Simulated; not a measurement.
Run report: Si₂NH₆ (charge −1), single-point calculation

System: Si₂NH₆, charge −1.
Method: RKS wB97M-V/def2-TZVPPD.

The geometry comes from this level: PBE0-D4/def2-TZVPD.

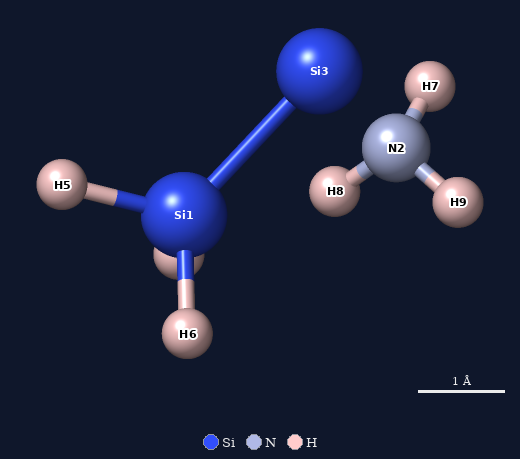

The structure as given in the input (ball-and-stick view, seen at a tilt; atoms are numbered from 1 in the order of the input).

The input:
```yaml
crystal:
  periodic: [false, false, false]
  atoms:
    - {symbol: Si, position_ang: [-0.557660, 1.153794, -0.833914]}
    - {symbol: N, position_ang: [0.743354, -1.039946, 0.810005]}
    - {symbol: Si, position_ang: [1.614211, 0.550861, -0.270053]}
    - {symbol: H, position_ang: [-1.422709, -0.121764, -0.784698]}
    - {symbol: H, position_ang: [-0.787473, 1.718114, -2.224313]}
    - {symbol: H, position_ang: [-1.512009, 2.078624, -0.063925]}
    - {symbol: H, position_ang: [1.346691, -1.850359, 0.750555]}
    - {symbol: H, position_ang: [-0.164220, -1.245909, 0.391619]}
    - {symbol: H, position_ang: [0.616385, -0.783160, 1.776786]}
basis:
  gaussian: {orbitals: "def2-TZVPPD.json"}
total_charge: -1
hamiltonian: {xc: {name: wB97M-V}}
```

Hardware: 2 threads of Arm Neoverse V2, 23 GiB of memory available, shared host.

Launch command:
```bash
dft run in.yaml --threads 2 --pin off --events-out ev --progress --plain --max-ram 4352MiB
```

Log:
```
Functional definition: wB97M-V
  name "wB97M-V"
  cite "Mardirossian & Head-Gordon, J. Chem. Phys. 144, 214110 (2016) doi:10.1063/1.4952647"
  cite "Becke, J. Chem. Phys. 107, 8554 (1997) doi:10.1063/1.475007"
  cite "Vydrov & Van Voorhis, J. Chem. Phys. 133, 244103 (2010) doi:10.1063/1.3521275"
  # Of w^i u^j: cxij and so on, Table III.
  parameter omega = 0.3/bohr
  parameter cx = 0.15
  parameter cx01 = 1.007
  parameter cx10 = 0.259
  parameter css00 = 0.443
  parameter css04 = -1.437
  parameter css10 = -4.535
  parameter css20 = -3.390
  parameter css43 = 4.278
  parameter cos00 = 1.000
  parameter cos10 = 1.358
  parameter cos20 = 2.924
  parameter cos21 = -8.812
  parameter cos60 = -1.390
  parameter cos61 = 9.142
  parameter b = 6.0
  parameter c = 0.01
  gx(w, u) = 1 - cx + cx01*u + cx10*w
  gss(w, u) = css00 + css04*u^4 + css10*w + css20*w^2 + css43*w^4*u^3
  gos(w, u) = cos00 + cos10*w + (cos20 + cos21*u)*w^2 + (cos60 + cos61*u)*w^6
  exchange = spin_sum(e_x_unif_sr(omega)*gx(b97_w, b97_u_x)) + cx*exact_x_sr(omega) + exact_x_lr(omega)
  correlation = spin_sum(e_c_pw_mod_same_spin*gss(b97_w, b97_u_same))
      + integral(e_c_pw_mod_opposite_spin*gos(b97_w_opposite, b97_u_opposite)) + vv10(b, c)
1153 factors; their error is unknown
335 factors; integrals over basis functions are off by at most 1.9e-5 eV
mean field evaluation 1: about -17339.0941 eV, gradient 1.9e1 eV
mean field evaluation 2: about -17340.3068 eV, gradient 7.9e0 eV
mean field evaluation 4: about -17340.4767 eV, gradient 9.0e-1 eV
mean field evaluation 8: about -17340.4949 eV, gradient 3.8e-1 eV
mean field evaluation 16: about -17340.4952 eV, gradient 1.5e-3 eV
mean field -17340.49524053 eV, -637.2514462798 hartree, gradient 6.7e-5 eV, S^2 0.000000; 0 other end points of the search recorded, 0 dependent functions left out
reference -17340.49530368 eV, -637.2514486003 hartree; 21, 21 occupied and 214, 214 virtual orbitals, 1153 factors
Total energy: -17340.49530368 eV, -637.2514486003 hartree
```

Results in brief:

```csv
quantity,value
outcome,converged
total energy,−17340.4953 eV
SCF solution under orbital rotations,stable
wall time,16 s (CPU time 31 s)
peak memory,0.58 GiB
```
